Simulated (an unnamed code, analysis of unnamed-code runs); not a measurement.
# CaZnF4 (I4_1/a): the host for defect calculations, part 2 of 3

Aim: the runs on the perfect crystal CaZnF4 (I4_1/a) that a defect calculation needs first.

unnamed code; plane-wave PAW DFT, LDA; relaxation of the host's cell and atoms (the session's first sound run).

So far: The structure; Host cell relaxation; Primitive cell on a dense mesh.

### 4. Self-consistent run

This step: plane-wave PAW DFT, LDA; single point of the defect-free supercell, a test of its k-points (unnamed code).

System of this step: CaZnF4 (I4_1/a). The cell holds 48 atoms: 8 Ca, 8 Zn and 32 F. Its edges and angles: a = 7.290 Å, b = 7.290 Å, c = 10.740 Å, α = 90.0°, β = 90.0°, γ = 90.0°.

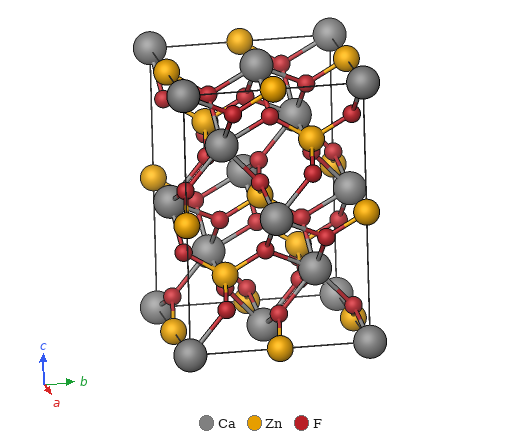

The cell of this step (calcium grey, zinc orange, fluorine red). Some periodic images of atoms are drawn too.

Contents of pristine.sampling/input.yaml:

```yaml
crystal:
  lattice:
    - [5.154590531, 5.154590531, 0.0]
    - [-5.154590531, 5.154590531, 0.0]
    - [0.0, 0.0, 10.7402745465]
  atoms:
    - { symbol: Ca, position: [0.25, 0.25, 0.25] }
    - { symbol: Ca, position: [0.25, 0.75, 0.75] }
    - { symbol: Ca, position: [0.75, 0.25, 0.75] }
    - { symbol: Ca, position: [0.75, 0.75, 0.25] }
    - { symbol: Ca, position: [0.0, 0.0, 0.0] }
    - { symbol: Ca, position: [0.0, 0.5, 0.5] }
    - { symbol: Ca, position: [0.5, 0.0, 0.5] }
    - { symbol: Ca, position: [0.5, 0.5, 0.0] }
    - { symbol: Zn, position: [0.25, 0.25, 0.75] }
    - { symbol: Zn, position: [0.25, 0.75, 0.25] }
    - { symbol: Zn, position: [0.75, 0.25, 0.25] }
    - { symbol: Zn, position: [0.75, 0.75, 0.75] }
    - { symbol: Zn, position: [0.0, 0.0, 0.5] }
    - { symbol: Zn, position: [0.0, 0.5, 0.0] }
    - { symbol: Zn, position: [0.5, 0.0, 0.0] }
    - { symbol: Zn, position: [0.5, 0.5, 0.5] }
    - { symbol: F, position: [0.4707113079, 0.2128416103, 0.6584924318] }
    - { symbol: F, position: [0.4707113079, 0.7128416103, 0.1584924318] }
    - { symbol: F, position: [0.9707113079, 0.2128416103, 0.1584924318] }
    - { symbol: F, position: [0.9707113079, 0.7128416103, 0.6584924318] }
    - { symbol: F, position: [0.0371583897, 0.2207113079, 0.4084924318] }
    - { symbol: F, position: [0.0371583897, 0.7207113079, 0.9084924318] }
    - { symbol: F, position: [0.5371583897, 0.2207113079, 0.9084924318] }
    - { symbol: F, position: [0.5371583897, 0.7207113079, 0.4084924318] }
    - { symbol: F, position: [0.4628416103, 0.2792886921, 0.4084924318] }
    - { symbol: F, position: [0.4628416103, 0.7792886921, 0.9084924318] }
    - { symbol: F, position: [0.9628416103, 0.2792886921, 0.9084924318] }
    - { symbol: F, position: [0.9628416103, 0.7792886921, 0.4084924318] }
    - { symbol: F, position: [0.0292886921, 0.2871583897, 0.6584924318] }
    - { symbol: F, position: [0.0292886921, 0.7871583897, 0.1584924318] }
    - { symbol: F, position: [0.5292886921, 0.2871583897, 0.1584924318] }
    - { symbol: F, position: [0.5292886921, 0.7871583897, 0.6584924318] }
    - { symbol: F, position: [0.2207113079, 0.4628416103, 0.0915075682] }
    - { symbol: F, position: [0.2207113079, 0.9628416103, 0.5915075682] }
    - { symbol: F, position: [0.7207113079, 0.4628416103, 0.5915075682] }
    - { symbol: F, position: [0.7207113079, 0.9628416103, 0.0915075682] }
    - { symbol: F, position: [0.2871583897, 0.4707113079, 0.8415075682] }
    - { symbol: F, position: [0.2871583897, 0.9707113079, 0.3415075682] }
    - { symbol: F, position: [0.7871583897, 0.4707113079, 0.3415075682] }
    - { symbol: F, position: [0.7871583897, 0.9707113079, 0.8415075682] }
    - { symbol: F, position: [0.2128416103, 0.0292886921, 0.8415075682] }
    - { symbol: F, position: [0.2128416103, 0.5292886921, 0.3415075682] }
    - { symbol: F, position: [0.7128416103, 0.0292886921, 0.3415075682] }
    - { symbol: F, position: [0.7128416103, 0.5292886921, 0.8415075682] }
    - { symbol: F, position: [0.2792886921, 0.0371583897, 0.0915075682] }
    - { symbol: F, position: [0.2792886921, 0.5371583897, 0.5915075682] }
    - { symbol: F, position: [0.7792886921, 0.0371583897, 0.5915075682] }
    - { symbol: F, position: [0.7792886921, 0.5371583897, 0.0915075682] }
basis:
  ecutwfc: 420
  xc_grid: 2
hamiltonian:
  xc: lda
kpoints:
  mp_grid: { grid: [1, 1, 1] }
scf:
  occupations: { method: fermi_dirac, width: 0.01 }
  max_iter: 80
```

The run is started by

```sh
> dft run input.yaml --threads 4 --pin off --max-ram 7536MiB --backend cpu --events-out ev --progress --plain --runs-dir out
```

Numbers of over 12 decimals in the logs are rounded to 6 here.

The log of the run:

```text
[...]
Crystal: 48 atoms, lattice volume = 570.734 Å³
Basis set: ecut = 420 eV, 11163 PW (Γ), exchange–correlation on 100×100×144 points (8 copies of the dense FFT grid, shifted against one another)
Bands: 248, of which v1, the nominal top of the filled ones, is band 200 counted from 1 (199 counted from 0)
Symmetry: 32 space group operations
[...]
k-points: 1
[...]
SCF iter   1: F=—  HF=-65614.088987 eV  |F-HF|=—  |Δ(HF+E_count)|=         —  Δρ=2.21e-2  dr2=1.91e0  ethr=1.77e-3  ⟨swp⟩=7.0  Hψ=1073  notcnv=0  defer=11
[...]
SCF iter   8: F=-65613.519085 eV  HF=-65613.519085 eV  |F-HF|=1.21e-8  |Δ(HF+E_count)|=   5.04e-7  Δρ=2.54e-6  dr2=4.91e-8  ethr=1.43e-10  ⟨swp⟩=2.0  Hψ=436  notcnv=0
SCF 1 converged in 8 iterations: F = -65613.519085 eV  dr2 = 4.91e-8
[...]
SCF converged after 8 iterations
Free energy (F): -65613.519085 eV
[...]
Internal energy: -65613.519085 eV  (E = F + TS)
E sigma→0 (E₀):  -65613.519085 eV
Fermi energy:    6.205928 eV
[...]
```

Wall time 1.9 s (4 threads of Intel Xeon Platinum 8488C (Sapphire Rapids), shared host); peak memory 0.81 GiB; 6.2 s of CPU time.

Numbers from this step:

```yaml
energy_over_dense_mesh: 0.002905 eV/atom
```

### 5. Defect free supercell relaxed from its symmetric sites

This cell, the one that will hold the defects, is built from the relaxed host. Its coarser k-points can move the atoms a little, so it is relaxed from the symmetric sites, as the reference for the test of stability.

This step: plane-wave PAW DFT, LDA; relaxation of the defect-free supercell from its symmetric sites (unnamed code).

pristine.symmetric/input.yaml, as its differences from pristine.sampling/input.yaml of step 4:

```diff
@@ -64 +64,12 @@
   max_iter: 80
+output:
+  forces: true
+relax:
+  f_tol: 0.01
+  max_steps: 60
+  escape_saddle: false
+checkpoint:
+  write: "../pristine.symmetric.run"
+  compress: false
+  write_wavefunctions: false
+  write_every: 100000
```

The log of the run:

```text
[...]
Crystal: 48 atoms, lattice volume = 570.734 Å³
Basis set: ecut = 420 eV, 11163 PW (Γ), exchange–correlation on 100×100×144 points (8 copies of the dense FFT grid, shifted against one another)
Bands: 248, of which v1, the nominal top of the filled ones, is band 200 counted from 1 (199 counted from 0)
Symmetry: 32 space group operations
[...]
k-points: 1
[...]
SCF iter   1: F=—  HF=-65614.088987 eV  |F-HF|=—  |Δ(HF+E_count)|=         —  Δρ=2.21e-2  dr2=1.91e0  ethr=1.77e-3  ⟨swp⟩=7.0  Hψ=1073  notcnv=0  defer=11
[...]
SCF iter   7: F=-65613.519085 eV  HF=-65613.519084 eV  |F-HF|=4.60e-7  |Δ(HF+E_count)|=   4.32e-6  Δρ=1.01e-5  dr2=7.86e-7  ethr=6.25e-10  ⟨swp⟩=4.0  Hψ=788  notcnv=0
SCF 1 converged in 7 iterations: F = -65613.519085 eV  dr2 = 7.86e-7
[...]
relax step   1: F+E_penalty+E_count = -65613.51908464 eV  Δ(F+E_penalty+E_count) = +0.000e0 eV  max|allowed force component| = 1.247e-2 eV/Å  Δτ_max = 0.0000 Å  (7 SCF iters, dr2 threshold 2.50e-6 eV, accepted)
[...]
relax step   2: F+E_penalty+E_count = -65613.52035721 eV  Δ(F+E_penalty+E_count) = -1.273e-3 eV  max|allowed force component| = 1.140e-2 eV/Å  Δτ_max = 0.0033 Å  (5 SCF iters, accepted)
SCF iter   1: F=—  HF=-65613.523024 eV  |F-HF|=—  |Δ(HF+E_count)|=         —  Δρ=1.15e-3  dr2=2.36e-3  ethr=5.70e-6  ⟨swp⟩=5.0  Hψ=508  notcnv=0  defer=41
[...]
SCF iter   6: F=-65613.521445 eV  HF=-65613.521445 eV  |F-HF|=7.16e-9  |Δ(HF+E_count)|=   1.01e-7  Δρ=2.97e-6  dr2=6.05e-8  ethr=2.50e-11  ⟨swp⟩=2.0  Hψ=794  notcnv=0
SCF 3 converged in 6 iterations: F = -65613.521445 eV  dr2 = 6.05e-8
relax step   3: F+E_penalty+E_count = -65613.52144512 eV  Δ(F+E_penalty+E_count) = -1.088e-3 eV  max|allowed force component| = 5.215e-3 eV/Å  Δτ_max = 0.0076 Å  (6 SCF iters, accepted)
SCF converged after 6 iterations
Free energy (F): -65613.521445 eV
[...]
Internal energy: -65613.521445 eV  (E = F + TS)
E sigma→0 (E₀):  -65613.521445 eV
Fermi energy:    6.205900 eV
[...]
--- Forces (eV/Å), atoms counted from 1 ---
  atom   1  Ca    -0.00000000    -0.00000000    -0.00000000
  atom   2  Ca    -0.00000000     0.00000000    -0.00000000
  atom   3  Ca    -0.00000000    -0.00000000    -0.00000000
  atom   4  Ca    -0.00000000     0.00000000     0.00000000
  atom   5  Ca    -0.00000000     0.00000000    -0.00000000
  atom   6  Ca    -0.00000000     0.00000000    -0.00000000
  atom   7  Ca    -0.00000000    -0.00000000    -0.00000000
  atom   8  Ca    -0.00000000    -0.00000000    -0.00000000
  atom   9  Zn     0.00000000    -0.00000000    -0.00000000
  atom  10  Zn    -0.00000000    -0.00000000    -0.00000000
  atom  11  Zn    -0.00000000    -0.00000000    -0.00000000
  atom  12  Zn     0.00000000    -0.00000000     0.00000000
  atom  13  Zn    -0.00000000    -0.00000000    -0.00000000
  atom  14  Zn    -0.00000000    -0.00000000     0.00000000
  atom  15  Zn    -0.00000000    -0.00000000    -0.00000000
  atom  16  Zn     0.00000000    -0.00000000     0.00000000
  atom  17  F     -0.00521506    -0.00372818     0.00301424
  atom  18  F     -0.00521506    -0.00372818     0.00301424
  atom  19  F     -0.00521506    -0.00372818     0.00301424
  atom  20  F     -0.00521506    -0.00372818     0.00301424
  atom  21  F      0.00372818    -0.00521506     0.00301424
  atom  22  F      0.00372818    -0.00521506     0.00301424
  atom  23  F      0.00372818    -0.00521506     0.00301424
  atom  24  F      0.00372818    -0.00521506     0.00301424
  atom  25  F     -0.00372818     0.00521506     0.00301424
  atom  26  F     -0.00372818     0.00521506     0.00301424
  atom  27  F     -0.00372818     0.00521506     0.00301424
  atom  28  F     -0.00372818     0.00521506     0.00301424
  atom  29  F      0.00521506     0.00372818     0.00301424
  atom  30  F      0.00521506     0.00372818     0.00301424
  atom  31  F      0.00521506     0.00372818     0.00301424
  atom  32  F      0.00521506     0.00372818     0.00301424
  atom  33  F     -0.00521506    -0.00372818    -0.00301424
  atom  34  F     -0.00521506    -0.00372818    -0.00301424
  atom  35  F     -0.00521506    -0.00372818    -0.00301424
  atom  36  F     -0.00521506    -0.00372818    -0.00301424
  atom  37  F      0.00372818    -0.00521506    -0.00301424
  atom  38  F      0.00372818    -0.00521506    -0.00301424
  atom  39  F      0.00372818    -0.00521506    -0.00301424
  atom  40  F      0.00372818    -0.00521506    -0.00301424
  atom  41  F     -0.00372818     0.00521506    -0.00301424
  atom  42  F     -0.00372818     0.00521506    -0.00301424
  atom  43  F     -0.00372818     0.00521506    -0.00301424
  atom  44  F     -0.00372818     0.00521506    -0.00301424
  atom  45  F      0.00521506     0.00372818    -0.00301424
  atom  46  F      0.00521506     0.00372818    -0.00301424
  atom  47  F      0.00521506     0.00372818    -0.00301424
  atom  48  F      0.00521506     0.00372818    -0.00301424
  max |Σ_I F_I| component: 1.13e-17 eV/Å
--- Relaxed structure (3 steps of the walk, 3 accepted, 0 SCFs on fresh bases) ---
  F+E_penalty+E_count = -65613.52144512 eV   max|allowed force component| = 5.215e-3 eV/Å
  atoms:
    - { symbol: Ca, position: [0.25, 0.25, 0.25] }
    - { symbol: Ca, position: [0.25, 0.75, 0.75] }
    - { symbol: Ca, position: [0.75, 0.25, 0.75] }
    - { symbol: Ca, position: [0.75, 0.75, 0.25] }
    - { symbol: Ca, position: [0, 0, 0] }
    - { symbol: Ca, position: [0.0, 0.5, 0.5] }
    - { symbol: Ca, position: [0.5, 0.0, 0.5] }
    - { symbol: Ca, position: [0.5, 0.5, 0] }
    - { symbol: Zn, position: [0.25, 0.25, 0.75] }
    - { symbol: Zn, position: [0.25, 0.75, 0.25] }
    - { symbol: Zn, position: [0.75, 0.25, 0.25] }
    - { symbol: Zn, position: [0.75, 0.75, 0.75] }
    - { symbol: Zn, position: [0, 0, 0.5] }
    - { symbol: Zn, position: [0.0, 0.5, 0] }
    - { symbol: Zn, position: [0.5, 0.0, 0] }
    - { symbol: Zn, position: [0.5, 0.5, 0.5] }
    - { symbol: F, position: [0.471015, 0.214213, 0.658151] }
    - { symbol: F, position: [0.471015, 0.714213, 0.158151] }
    - { symbol: F, position: [0.971015, 0.214213, 0.158151] }
    - { symbol: F, position: [0.971015, 0.714213, 0.658151] }
    - { symbol: F, position: [0.035787, 0.221015, 0.408151] }
    - { symbol: F, position: [0.035787, 0.721015, 0.908151] }
    - { symbol: F, position: [0.535787, 0.221015, 0.908151] }
    - { symbol: F, position: [0.535787, 0.721015, 0.408151] }
    - { symbol: F, position: [0.464213, 0.278985, 0.408151] }
    - { symbol: F, position: [0.464213, 0.778985, 0.908151] }
    - { symbol: F, position: [0.964213, 0.278985, 0.908151] }
    - { symbol: F, position: [0.964213, 0.778985, 0.408151] }
    - { symbol: F, position: [0.028985, 0.285787, 0.658151] }
    - { symbol: F, position: [0.028985, 0.785787, 0.158151] }
    - { symbol: F, position: [0.528985, 0.285787, 0.158151] }
    - { symbol: F, position: [0.528985, 0.785787, 0.658151] }
    - { symbol: F, position: [0.221015, 0.464213, 0.091849] }
    - { symbol: F, position: [0.221015, 0.964213, 0.591849] }
    - { symbol: F, position: [0.721015, 0.464213, 0.591849] }
    - { symbol: F, position: [0.721015, 0.964213, 0.091849] }
    - { symbol: F, position: [0.285787, 0.471015, 0.841849] }
    - { symbol: F, position: [0.285787, 0.971015, 0.341849] }
    - { symbol: F, position: [0.785787, 0.471015, 0.341849] }
    - { symbol: F, position: [0.785787, 0.971015, 0.841849] }
    - { symbol: F, position: [0.214213, 0.028985, 0.841849] }
    - { symbol: F, position: [0.214213, 0.528985, 0.341849] }
    - { symbol: F, position: [0.714213, 0.028985, 0.341849] }
    - { symbol: F, position: [0.714213, 0.528985, 0.841849] }
    - { symbol: F, position: [0.278985, 0.035787, 0.091849] }
    - { symbol: F, position: [0.278985, 0.535787, 0.591849] }
    - { symbol: F, position: [0.778985, 0.035787, 0.591849] }
    - { symbol: F, position: [0.778985, 0.535787, 0.091849] }
```

Run time: 4.9 s. Hardware: 4 threads; peak memory 0.84 GiB; 16 s of CPU time.

Relaxation path:

```csv
step,energy less that of the first step (eV),largest force component (eV/Å)
1,0.0000,0.0125
2,-0.0013,0.0114
3,-0.0024,0.0052
```

Forces are held to the 32 operations that the run works with; a distortion that breaks them can't arise in this run.

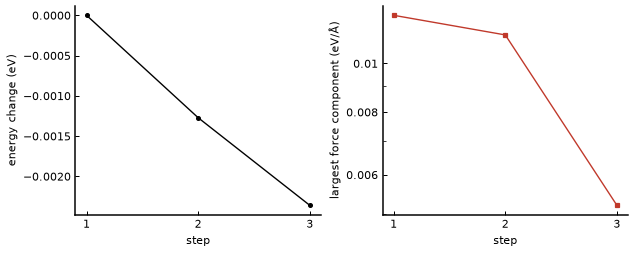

Energy and largest force along the relaxation.

The atoms that moved most (Å):

```csv
atom,dx,dy,dz,length
F36,-0.006,0.009,0.004,0.011
F20,-0.006,0.009,-0.004,0.011
F44,0.009,0.006,0.004,0.011
F38,-0.009,-0.006,0.004,0.011
F27,0.009,0.006,-0.004,0.011
F17,-0.006,0.009,-0.004,0.011
F18,-0.006,0.009,-0.004,0.011
F35,-0.006,0.009,0.004,0.011
```

[end of part 2 of 3]

[Logs are printed without paths, hosts, clocks, repeated set-up lines and the standing remarks that a program may print on its own settings, such as how far it seeks lower states.]

[Hosts, paths, dates, database ids (printed as entryN), source tags and the programs' standing remarks are cut or masked in the printed files.]

[Runs of the host that timed out are not shown.]

[For some hosts the program warned that the k-mesh of the response run may be too coarse for force constants and the static dielectric constant; such warnings are not always shown.]
